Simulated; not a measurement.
**C₂HSi (doublet): one geometry, many settings at a displaced geometry (v1)**

Aim: run C₂HSi (doublet) at one geometry under a spread of methods and options, and see what each costs and gives.

The runs use an electronic-structure code, Gaussian basis; the settings change from run to run.

22 further runs of the same task are left out: 11 that didn't finish, 11 set aside as unsound or not needed.

## (1) What is computed

The geometry is a PBE0/def2-TZVP stationary point (not a proven minimum) with its atoms shifted at random (size 0.040 Å).

4 atoms, charge 0, spin multiplicity 2.

Atoms are counted from 1 here; the program's logs count them from 0.

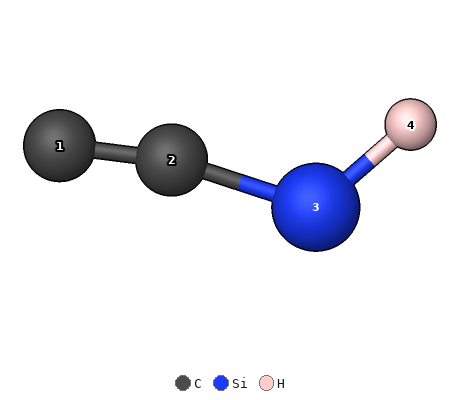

The structure; carbon dark grey, silicon blue, hydrogen pink; atoms are numbered from 1 in the order of the file.

## (2) CCSD on ROHF/cc-pVDZ

File in.yaml:

```yaml
crystal:
  periodic: [false, false, false]
  atoms:
    - {symbol: C, position_ang: [-0.023677, -0.008510, 1.950961]}
    - {symbol: C, position_ang: [-0.024510, 0.099698, 0.668763]}
    - {symbol: Si, position_ang: [0.023454, -0.077427, -1.051731]}
    - {symbol: H, position_ang: [-0.079323, 1.070846, -1.911161]}
basis:
  gaussian: {orbitals: cc-pVDZ}
magnetization: {spin_polarized: false, initial_magnetization: 1}
correlation: {method: ccsd, electrons: outside_noble_gas}
```

Command:

```sh
$ dft run in.yaml --threads 1 --pin off --events-out ev --progress --plain --max-ram 2393MiB
```

Output:

```text
Functional definition: HF
  name "HF"
  cite "Fock, Z. Phys. 61, 126 (1930) doi:10.1007/BF01340294"
  parent pbe
  exchange = exact_x
  correlation = 0
495 factors; integrals over basis functions are off by at most 1.2e-3 eV
mean field evaluation 1: about -9929.9228 eV, gradient 2.7e1 eV
mean field evaluation 2: about -9929.9283 eV, gradient 2.7e1 eV
mean field evaluation 4: about -9933.1318 eV, gradient 3.8e0 eV
mean field evaluation 8: about -9933.3469 eV, gradient 7.6e-1 eV
mean field evaluation 16: about -9933.3705 eV, gradient 1.7e-6 eV
mean field evaluation 32: about -9933.3452 eV, gradient 9.2e-1 eV
mean field evaluation 64: about -9933.3653 eV, gradient 6.2e-1 eV
mean field evaluation 96: about -9930.9212 eV, gradient 1.0e1 eV
mean field evaluation 128: about -9923.9219 eV, gradient 2.4e1 eV
mean field evaluation 160: about -9926.0643 eV, gradient 2.1e-2 eV
mean field evaluation 192: about -9923.3712 eV, gradient 4.3e1 eV
mean field evaluation 224: about -9932.0464 eV, gradient 7.0e-2 eV
mean field -9933.37054653 eV, -365.0446345046 hartree, gradient 1.7e-6 eV, S^2 0.750000; 11 other end points of the search recorded, 0 dependent functions left out
mean field evaluation 256: about -9929.9226 eV, gradient 2.0e1 eV
mean field evaluation 288: about -9933.5076 eV, gradient 6.7e-1 eV
mean field evaluation 320: about -9929.6258 eV, gradient 8.8e0 eV
mean field evaluation 352: about -9933.5195 eV, gradient 1.6e-1 eV
mean field evaluation 384: about -9933.5191 eV, gradient 1.5e-1 eV
determinant -9933.37054653 eV, -365.0446345046 hartree, with singles and doubles -9942.50073215 eV, -365.3801626376 hartree
determinant -9932.04627043 eV, -364.9959682555 hartree, with singles and doubles -9940.71819565 eV, -365.3146556293 hartree
determinant -9931.18669767 eV, -364.9643795393 hartree, with singles and doubles -9940.86954883 eV, -365.3202177561 hartree
determinant -9930.97800616 eV, -364.9567102679 hartree, with singles and doubles -9940.71594399 eV, -365.3145728822 hartree
7 core orbitals not correlated: weight in the atoms' cores, before any rotation towards them, 1.000 or more for the frozen orbitals, at most 0.000 for the correlated occupied ones
reference -9933.37054653 eV, -365.0446345046 hartree; 7, 6 occupied and 37, 38 virtual orbitals, 495 factors
second order -8.40615314 eV of doubles, -0.04633361 eV of singles
cycle   1  -9.13108953 eV  change   -9.0e-4 eV  update   4.8e-3
cycle   2  -9.13270439 eV  change   -1.6e-3 eV  update   4.1e-3
cycle   3  -9.13297095 eV  change   -2.7e-4 eV  update   2.9e-3
cycle   4  -9.13443681 eV  change   -1.5e-3 eV  update   1.4e-3
cycle   5  -9.13670083 eV  change   -2.3e-3 eV  update   5.2e-4
cycle   6  -9.13746490 eV  change   -7.6e-4 eV  update   3.6e-4
cycle   7  -9.13729542 eV  change    1.7e-4 eV  update   2.4e-4
cycle   8  -9.13705153 eV  change    2.4e-4 eV  update   1.2e-4
cycle   9  -9.13708604 eV  change   -3.5e-5 eV  update   6.9e-5
cycle  10  -9.13715315 eV  change   -6.7e-5 eV  update   3.0e-5
cycle  11  -9.13714166 eV  change    1.1e-5 eV  update   1.8e-5
cycle  12  -9.13714142 eV  change    2.4e-7 eV  update   9.5e-6
Total energy: -9942.50768795 eV, -365.3804182584 hartree
```

Run time: 7.5 s. Hardware: 1 thread of Intel Xeon Platinum 8488C, shared host.

From the report: correlation -9.1371 eV; T1 0.040; largest double amplitude 0.09.

## (3) MP2 on UHF/STO-3G

in.yaml: that of step 2 with these lines changed.

```diff
@@ -8,4 +8,4 @@
 basis:
-  gaussian: {orbitals: cc-pVDZ}
-magnetization: {spin_polarized: false, initial_magnetization: 1}
-correlation: {method: ccsd, electrons: outside_noble_gas}
+  gaussian: {orbitals: STO-3G}
+magnetization: {spin_polarized: true, initial_magnetization: 1}
+correlation: {method: mp2, electrons: outside_noble_gas}
```

Launched as before.

Output:

```text
Functional definition: HF
  name "HF"
  cite "Fock, Z. Phys. 61, 126 (1930) doi:10.1007/BF01340294"
  parent pbe
  exchange = exact_x
  correlation = 0
241 factors; integrals over basis functions are off by at most 2.8e-5 eV
mean field evaluation 1: about -9812.3526 eV, gradient 1.8e1 eV
mean field evaluation 2: about -9812.3645 eV, gradient 1.8e1 eV
mean field evaluation 4: about -9815.4435 eV, gradient 2.3e0 eV
mean field evaluation 8: about -9815.6070 eV, gradient 3.1e-1 eV
mean field evaluation 16: about -9815.6145 eV, gradient 2.4e-2 eV
mean field evaluation 32: about -9815.8812 eV, gradient 1.8e-6 eV
mean field evaluation 64: about -9815.1532 eV, gradient 1.3e0 eV
mean field evaluation 96: about -9815.8770 eV, gradient 3.4e-1 eV
mean field evaluation 128: about -9815.7061 eV, gradient 8.5e-6 eV
mean field evaluation 160: about -9814.2846 eV, gradient 3.2e0 eV
mean field evaluation 192: about -9815.4356 eV, gradient 2.3e0 eV
mean field evaluation 224: about -9815.6141 eV, gradient 6.4e-5 eV
mean field -9816.17828305 eV, -360.7378982574 hartree, gradient 1.7e-6 eV, S^2 2.022843; 19 other end points of the search recorded, 0 dependent functions left out
7 core orbitals not correlated: weight in the atoms' cores, before any rotation towards them, 1.000 or more for the frozen orbitals, at most 0.000 for the correlated occupied ones
reference -9816.17828305 eV, -360.7378982574 hartree; 7, 6 occupied and 6, 7 virtual orbitals, 241 factors
second order -2.58493461 eV of doubles, -0.00000000 eV of singles
Total energy: -9818.76321766 eV, -360.8328928523 hartree
```

Wall time 0.84 s (1 thread of Intel Xeon Platinum 8488C, shared host).

From the report: ⟨S²⟩ of the determinant 2.023 (pure doublet: 0.75). The determinant is far from a pure spin state, so its energy mixes those of several spin states (harmless only where they are near-degenerate, as at dissociation).

## (4) CISDT/STO-3G

in.yaml: that of step 3 with these lines changed.

```diff
@@ -8,4 +8,6 @@
 basis:
-  gaussian: {orbitals: STO-3G}
-magnetization: {spin_polarized: true, initial_magnetization: 1}
-correlation: {method: mp2, electrons: outside_noble_gas}
+  gaussian: {orbitals: STO-3G, fitting: {mean_field: def2-universal-jkfit}}
+magnetization: {spin_polarized: false, initial_magnetization: 1}
+correlation: {active_space: {ras: {orbitals: [6, 1, 6], electrons: 13, max_holes: 3, max_particles: 3}, fixed_orbitals: true}}
+accuracy: high
+output: {forces: true}
```

Launched as before.

Output:

```text
Functional definition: HF
  name "HF"
  cite "Fock, Z. Phys. 61, 126 (1930) doi:10.1007/BF01340294"
  parent pbe
  exchange = exact_x
  correlation = 0
296 factors; integrals over basis functions are off by at most 7.5e-3 eV
mean field evaluation 1: about -9812.3616 eV, gradient 2.3e1 eV
mean field evaluation 2: about -9810.4945 eV, gradient 3.0e1 eV
mean field evaluation 4: about -9815.3881 eV, gradient 1.6e0 eV
mean field evaluation 8: about -9815.4389 eV, gradient 3.8e-1 eV
mean field evaluation 16: about -9815.5379 eV, gradient 2.0e-8 eV
mean field evaluation 32: about -9804.5051 eV, gradient 1.2e1 eV
mean field evaluation 64: about -9815.4388 eV, gradient 3.8e-1 eV
mean field -9815.53785763 eV, -360.7143630575 hartree, gradient 2.0e-8 eV, S^2 0.750000; 12 other end points of the search recorded, 0 dependent functions left out
reference -9815.53785763 eV, -360.7143630575 hartree; 14, 13 occupied and 6, 7 virtual orbitals, 296 factors
state -9820.71222727 eV, -360.9045176345 hartree
the calculation of the forces begins
Total energy: -9820.71222727 eV, -360.9045176345 hartree
Atom 0 at    -0.023677    -0.008510     1.950961 Å, force    -0.034923     0.317934    -0.165486 eV/Å
Atom 1 at    -0.024510     0.099698     0.668763 Å, force     0.029385    -0.105527    -0.549112 eV/Å
Atom 2 at     0.023454    -0.077427    -1.051731 Å, force     0.111076    -1.267748     0.736569 eV/Å
Atom 3 at    -0.079323     1.070846    -1.911161 Å, force    -0.105538     1.055342    -0.021971 eV/Å
Dipole moment:     0.020948    -0.086688    -0.830632 e Å
```

Wall time 2.5 s (1 thread of Intel Xeon Platinum 8488C, shared host).

From the report: 42,039 determinants.

## (5) CCSD(T) on UHF/cc-pVDZ

File in.yaml:

```yaml
crystal:
  periodic: [false, false, false]
  atoms:
    - {symbol: C, position_ang: [-0.023677, -0.008510, 1.950961]}
    - {symbol: C, position_ang: [-0.024510, 0.099698, 0.668763]}
    - {symbol: Si, position_ang: [0.023454, -0.077427, -1.051731]}
    - {symbol: H, position_ang: [-0.079323, 1.070846, -1.911161]}
basis:
  gaussian: {orbitals: cc-pVDZ}
magnetization: {spin_polarized: true, initial_magnetization: 1}
correlation: {method: ccsd_t, electrons: outside_noble_gas}
scf: {lower_state_search: light}
```

Launched as before.

Output:

```text
Functional definition: HF
  name "HF"
  cite "Fock, Z. Phys. 61, 126 (1930) doi:10.1007/BF01340294"
  parent pbe
  exchange = exact_x
  correlation = 0
495 factors; integrals over basis functions are off by at most 1.2e-3 eV
mean field evaluation 1: about -9929.9172 eV, gradient 2.0e1 eV
mean field evaluation 2: about -9929.9226 eV, gradient 2.0e1 eV
mean field evaluation 4: about -9933.3272 eV, gradient 3.0e0 eV
mean field evaluation 8: about -9933.5124 eV, gradient 2.8e-1 eV
mean field evaluation 16: about -9933.5216 eV, gradient 6.4e-2 eV
mean field evaluation 32: about -9933.4674 eV, gradient 1.3e0 eV
mean field evaluation 64: about -9933.5159 eV, gradient 1.5e-1 eV
mean field evaluation 96: about -9933.5534 eV, gradient 2.2e-1 eV
mean field evaluation 128: about -9932.7516 eV, gradient 2.7e0 eV
mean field evaluation 160: about -9933.4791 eV, gradient 2.0e0 eV
mean field evaluation 192: about -9925.6603 eV, gradient 8.6e0 eV
mean field evaluation 224: about -9932.5475 eV, gradient 1.2e0 eV
mean field evaluation 256: about -9932.1243 eV, gradient 1.7e-1 eV
mean field evaluation 288: about -9931.3864 eV, gradient 5.2e-1 eV
mean field evaluation 320: about -9931.7739 eV, gradient 1.6e0 eV
mean field evaluation 352: about -9932.1279 eV, gradient 1.4e-1 eV
mean field evaluation 384: about -9931.8185 eV, gradient 4.7e-1 eV
mean field evaluation 416: about -9930.6023 eV, gradient 7.6e0 eV
mean field evaluation 448: about -9931.7387 eV, gradient 2.9e-1 eV
mean field evaluation 480: about -9931.7299 eV, gradient 4.6e-1 eV
mean field evaluation 512: about -9932.8276 eV, gradient 8.9e-2 eV
mean field evaluation 544: about -9932.0324 eV, gradient 8.1e-3 eV
mean field evaluation 576: about -9932.1465 eV, gradient 1.1e-2 eV
mean field evaluation 608: about -9931.6853 eV, gradient 3.8e-3 eV
mean field evaluation 640: about -9930.7700 eV, gradient 3.7e0 eV
mean field evaluation 672: about -9925.7400 eV, gradient 1.4e1 eV
mean field evaluation 704: about -9932.1196 eV, gradient 1.7e-1 eV
mean field evaluation 736: about -9931.6797 eV, gradient 4.0e-1 eV
mean field evaluation 768: about -9931.8080 eV, gradient 1.7e0 eV
mean field evaluation 800: about -9931.7341 eV, gradient 3.2e-1 eV
mean field -9933.56080839 eV, -365.0516264989 hartree, gradient 1.9e-6 eV, S^2 1.143236; 23 other end points of the search recorded, 0 dependent functions left out
determinant -9933.56080839 eV, -365.0516264989 hartree, with singles and doubles -9942.49492385 eV, -365.3799491863 hartree
determinant -9932.82269369 eV, -365.0245012841 hartree, with singles and doubles -9940.94615358 eV, -365.3230329287 hartree
determinant -9932.81865111 eV, -365.0243527219 hartree, with singles and doubles -9941.46990272 eV, -365.3422803546 hartree
determinant -9932.35354845 eV, -365.0072605146 hartree, with singles and doubles -9941.44306481 eV, -365.3412940797 hartree
determinant -9932.14651778 eV, -364.9996522776 hartree, with singles and doubles -9940.87796116 eV, -365.3205269037 hartree
determinant -9932.12431162 eV, -364.9988362164 hartree, with singles and doubles -9940.71952347 eV, -365.3147044257 hartree
determinant -9932.03244746 eV, -364.9954602709 hartree, with singles and doubles -9940.64155269 eV, -365.3118390524 hartree
determinant -9931.83133890 eV, -364.9880696673 hartree, with singles and doubles -9940.51933498 eV, -365.3073476345 hartree
determinant -9931.68527858 eV, -364.9827020496 hartree, with singles and doubles -9939.96679580 eV, -365.2870421940 hartree
determinant -9931.40254710 eV, -364.9723118593 hartree, with singles and doubles -9940.84560555 eV, -365.3193378568 hartree
determinant -9930.54830126 eV, -364.9409189038 hartree, with singles and doubles -9939.56401466 eV, -365.2722402602 hartree
7 core orbitals not correlated: weight in the atoms' cores, before any rotation towards them, 1.000 or more for the frozen orbitals, at most 0.000 for the correlated occupied ones
reference -9933.56080839 eV, -365.0516264989 hartree; 7, 6 occupied and 37, 38 virtual orbitals, 495 factors
second order -7.80118035 eV of doubles, -0.00000000 eV of singles
cycle   1  -8.93502441 eV  change   -9.1e-4 eV  update   7.8e-3
cycle   2  -8.94323838 eV  change   -8.2e-3 eV  update   5.6e-3
cycle   3  -8.94446205 eV  change   -1.2e-3 eV  update   3.9e-3
cycle   4  -8.94781706 eV  change   -3.4e-3 eV  update   2.0e-3
cycle   5  -8.95292365 eV  change   -5.1e-3 eV  update   8.6e-4
cycle   6  -8.95447469 eV  change   -1.6e-3 eV  update   4.1e-4
cycle   7  -8.95446018 eV  change    1.5e-5 eV  update   2.2e-4
cycle   8  -8.95437713 eV  change    8.3e-5 eV  update   1.2e-4
cycle   9  -8.95432167 eV  change    5.5e-5 eV  update   8.7e-5
cycle  10  -8.95432097 eV  change    6.9e-7 eV  update   5.0e-5
cycle  11  -8.95432009 eV  change    8.9e-7 eV  update   2.6e-5
cycle  12  -8.95428796 eV  change    3.2e-5 eV  update   1.3e-5
cycle  13  -8.95428556 eV  change    2.4e-6 eV  update   7.9e-6
perturbative correction -0.52394937 eV, -0.0192547840 hartree
Total energy: -9943.03904331 eV, -365.3999452077 hartree
```

Run time: 18 s. Hardware: 1 thread of Intel Xeon Platinum 8488C, shared host.

From the report: ⟨S²⟩ of the determinant 1.143 (pure doublet: 0.75); correlation -9.4782 eV; T1 0.071; largest double amplitude 0.10.

## (6) BCCD on UHF/cc-pVDZ

in.yaml: that of step 5 with these lines changed.

```diff
@@ -8,5 +8,5 @@
 basis:
-  gaussian: {orbitals: cc-pVDZ}
+  gaussian: {orbitals: cc-pVDZ, fitting: {mean_field: def2-universal-jkfit}}
 magnetization: {spin_polarized: true, initial_magnetization: 1}
-correlation: {method: ccsd_t, electrons: outside_noble_gas}
-scf: {lower_state_search: light}
+correlation: {method: bccd, electrons: outside_noble_gas}
+output: {forces: true}
```

Launched as before.

Output:

```text
Functional definition: HF
  name "HF"
  cite "Fock, Z. Phys. 61, 126 (1930) doi:10.1007/BF01340294"
  parent pbe
  exchange = exact_x
  correlation = 0
296 factors; integrals over basis functions are off by at most 3.2e-1 eV
mean field evaluation 1: about -9929.9213 eV, gradient 2.0e1 eV
mean field evaluation 2: about -9931.4782 eV, gradient 1.7e1 eV
mean field evaluation 4: about -9933.4718 eV, gradient 1.3e0 eV
mean field evaluation 8: about -9933.4859 eV, gradient 2.2e0 eV
mean field evaluation 16: about -9933.4892 eV, gradient 2.2e0 eV
mean field evaluation 32: about -9933.5199 eV, gradient 8.5e-2 eV
mean field evaluation 64: about -9933.5599 eV, gradient 8.2e-2 eV
mean field evaluation 96: about -9929.6244 eV, gradient 8.8e0 eV
mean field evaluation 128: about -9933.5188 eV, gradient 1.6e-1 eV
mean field evaluation 160: about -9933.5183 eV, gradient 1.5e-1 eV
mean field evaluation 192: about -9928.0026 eV, gradient 8.6e0 eV
mean field evaluation 224: about -9932.0941 eV, gradient 3.8e-1 eV
mean field evaluation 256: about -9931.3453 eV, gradient 1.0e0 eV
mean field evaluation 288: about -9932.4857 eV, gradient 5.7e0 eV
mean field evaluation 320: about -9931.6837 eV, gradient 8.5e-2 eV
mean field evaluation 352: about -9931.8302 eV, gradient 2.9e-2 eV
mean field evaluation 384: about -9931.8018 eV, gradient 2.6e-1 eV
mean field evaluation 416: about -9931.7413 eV, gradient 2.6e-1 eV
mean field evaluation 448: about -9929.7711 eV, gradient 1.3e1 eV
mean field evaluation 480: about -9932.1461 eV, gradient 8.7e-2 eV
mean field evaluation 512: about -9931.6842 eV, gradient 1.1e-2 eV
mean field evaluation 544: about -9930.7691 eV, gradient 3.7e0 eV
mean field evaluation 576: about -9931.4817 eV, gradient 1.6e0 eV
mean field evaluation 608: about -9932.3416 eV, gradient 7.7e-1 eV
mean field evaluation 640: about -9931.6844 eV, gradient 1.8e-2 eV
mean field evaluation 672: about -9931.6618 eV, gradient 1.7e0 eV
mean field -9933.56013345 eV, -365.0516016955 hartree, gradient 2.5e-6 eV, S^2 1.143158; 23 other end points of the search recorded, 0 dependent functions left out
determinant -9933.56013345 eV, -365.0516016955 hartree, with singles and doubles -9942.49460027 eV, -365.3799372951 hartree
determinant -9932.82196195 eV, -365.0244743931 hartree, with singles and doubles -9940.94571177 eV, -365.3230166926 hartree
determinant -9932.81799997 eV, -365.0243287930 hartree, with singles and doubles -9941.46942732 eV, -365.3422628841 hartree
determinant -9932.35277710 eV, -365.0072321681 hartree, with singles and doubles -9941.44270985 eV, -365.3412810350 hartree
determinant -9932.14555747 eV, -364.9996169870 hartree, with singles and doubles -9940.87738660 eV, -365.3205057888 hartree
determinant -9932.12368383 eV, -364.9988131454 hartree, with singles and doubles -9940.71905583 eV, -365.3146872402 hartree
determinant -9932.03144671 eV, -364.9954234940 hartree, with singles and doubles -9940.64107795 eV, -365.3118216061 hartree
determinant -9931.83028853 eV, -364.9880310670 hartree, with singles and doubles -9940.51866904 eV, -365.3073231615 hartree
determinant -9931.68422433 eV, -364.9826633069 hartree, with singles and doubles -9939.96615971 eV, -365.2870188182 hartree
determinant -9931.40170661 eV, -364.9722809721 hartree, with singles and doubles -9940.84529120 eV, -365.3193263045 hartree
determinant -9930.54744492 eV, -364.9408874341 hartree, with singles and doubles -9939.56337203 eV, -365.2722166442 hartree
7 core orbitals not correlated: weight in the atoms' cores, before any rotation towards them, 1.000 or more for the frozen orbitals, at most 0.000 for the correlated occupied ones
reference -9933.56013345 eV, -365.0516016955 hartree; 7, 6 occupied and 37, 38 virtual orbitals, 296 factors
second order -7.79857537 eV of doubles, -0.00000000 eV of singles
cycle   1  -8.87084083 eV  change    6.4e-2 eV  update   5.0e-2
cycle   2  -8.93020362 eV  change   -5.9e-2 eV  update   2.3e-2
cycle   3  -8.93035396 eV  change   -1.5e-4 eV  update   1.7e-2
cycle   4  -8.91750930 eV  change    1.3e-2 eV  update   1.4e-2
cycle   5  -8.92891915 eV  change   -1.1e-2 eV  update   9.0e-3
cycle   6  -8.92195752 eV  change    7.0e-3 eV  update   4.5e-3
cycle   7  -8.91693542 eV  change    5.0e-3 eV  update   2.2e-3
cycle   8  -8.91876881 eV  change   -1.8e-3 eV  update   1.4e-3
cycle   9  -8.91907311 eV  change   -3.0e-4 eV  update   9.0e-4
cycle  10  -8.91832444 eV  change    7.5e-4 eV  update   5.0e-4
cycle  11  -8.91859347 eV  change   -2.7e-4 eV  update   3.4e-4
cycle  12  -8.91874762 eV  change   -1.5e-4 eV  update   2.0e-4
cycle  13  -8.91876544 eV  change   -1.8e-5 eV  update   1.1e-4
cycle  14  -8.91871533 eV  change    5.0e-5 eV  update   6.3e-5
cycle  15  -8.91872442 eV  change   -9.1e-6 eV  update   3.1e-5
cycle  16  -8.91869604 eV  change    2.8e-5 eV  update   1.7e-5
cycle  17  -8.91870879 eV  change   -1.3e-5 eV  update   1.1e-5
cycle  18  -8.91871136 eV  change   -2.6e-6 eV  update   7.3e-6
cycle  19  -8.91870909 eV  change    2.3e-6 eV  update   5.5e-6
cycle  20  -8.91871079 eV  change   -1.7e-6 eV  update   3.1e-6
cycle  21  -8.91870877 eV  change    2.0e-6 eV  update   1.6e-6
cycle  22  -8.91871008 eV  change   -1.3e-6 eV  update   7.9e-7
cycle  23  -8.91870988 eV  change    2.0e-7 eV  update   4.9e-7
cycle  24  -8.91870957 eV  change    3.1e-7 eV  update   2.8e-7
cycle  25  -8.91870947 eV  change    9.9e-8 eV  update   2.0e-7
WARN: the results are in doubt because among natural orbitals full CI differs from the method by -0.204 eV
the calculation of the forces begins
Total energy: -9942.47884293 eV, -365.3793582233 hartree
Atom 0 at    -0.023677    -0.008510     1.950961 Å, force     0.004004    -0.121622     0.985634 eV/Å
Atom 1 at    -0.024510     0.099698     0.668763 Å, force     0.005171     0.126379    -1.532468 eV/Å
Atom 2 at     0.023454    -0.077427    -1.051731 Å, force     0.086101    -1.054432     1.283915 eV/Å
Atom 3 at    -0.079323     1.070846    -1.911161 Å, force    -0.095277     1.049675    -0.737081 eV/Å
Dipole moment:     0.016269    -0.011913    -1.082461 e Å
In doubt: among natural orbitals full CI differs from the method by -0.204 eV
```

It took 19 s on 1 thread of Intel Xeon Platinum 8488C, shared host.

From the report: ⟨S²⟩ of the determinant 1.143 (pure doublet: 0.75); correlation -8.9187 eV; largest double amplitude 0.08. Mind the lines of doubt at the end of the log.

(Part 1 of 2 ends here.)
